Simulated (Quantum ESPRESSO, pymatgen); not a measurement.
# Which functional gets the lattice constants of SnSe₂ right?

SnSe₂ in the trigonal space group P3̄m1, a = 3.811 Å and c = 6.136 Å, as measured (doi:10.1016/0925-8388(92)90566-r). The cell and the atoms were relaxed at zero pressure with five functionals in Quantum ESPRESSO.

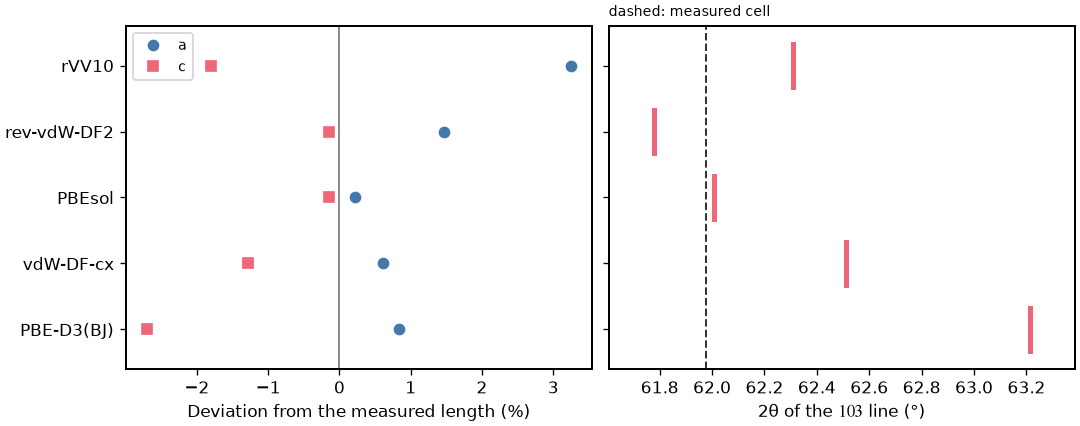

vdW-DF-cx comes closest to the measured volume (−0.1 %); PBE-D3(BJ) gives the smallest cell (−1.1 %) and rVV10 the largest (+4.7 %). In a powder pattern that matters: with Co Kα radiation (1.7903 Å) the (103) line stands at 61.98° for the measured cell and between 61.78° and 63.21° for the computed ones. The computed cells leave out thermal expansion and zero-point motion, which usually make a real cell slightly larger; the temperature of the measurement isn't recorded.

| functional | a (Å) | c (Å) | volume (%) |
| --- | --- | --- | --- |
| measured | 3.811 | 6.136 |  |
| PBE-D3(BJ) | 3.843 | 5.970 | −1.1 |
| vdW-DF-cx | 3.834 | 6.057 | −0.1 |
| PBEsol | 3.819 | 6.127 | +0.3 |
| rev-vdW-DF2 | 3.867 | 6.127 | +2.8 |
| rVV10 | 3.935 | 6.025 | +4.7 |

Measured cost of the runs behind these results (SnSe2), on shared hosts:

| program | run | level | atoms | k-mesh | cutoff | hardware | wall time |
| --- | --- | --- | --- | --- | --- | --- | --- |
| pymatgen | X-ray powder pattern | – | – | – | – | 4 threads of Arm Neoverse V1 | 2.4 s |
| Quantum ESPRESSO's pw.x | cell relaxation | PBEsol | 3 | 8×8×5 | 544.2 eV | 4 MPI ranks of Arm Neoverse V1 | 1.9 min |
| Quantum ESPRESSO's pw.x | cell relaxation | PBE-D3(BJ) | 3 | 8×8×5 | 544.2 eV | 4 MPI ranks of Arm Neoverse V1 | 1.7 min |
| Quantum ESPRESSO's pw.x | cell relaxation | vdW-DF-cx | 3 | 8×8×5 | 544.2 eV | 4 MPI ranks of Arm Neoverse V1 | 2.5 min |
| Quantum ESPRESSO's pw.x | cell relaxation | rVV10 | 3 | 8×8×5 | 544.2 eV | 4 MPI ranks of Arm Neoverse V1 | 2.3 min |
| Quantum ESPRESSO's pw.x | cell relaxation | rev-vdW-DF2 | 3 | 8×8×5 | 544.2 eV | 4 MPI ranks of Arm Neoverse V1 | 2.2 min |

[This study's Quantum ESPRESSO runs used version 7.5.]
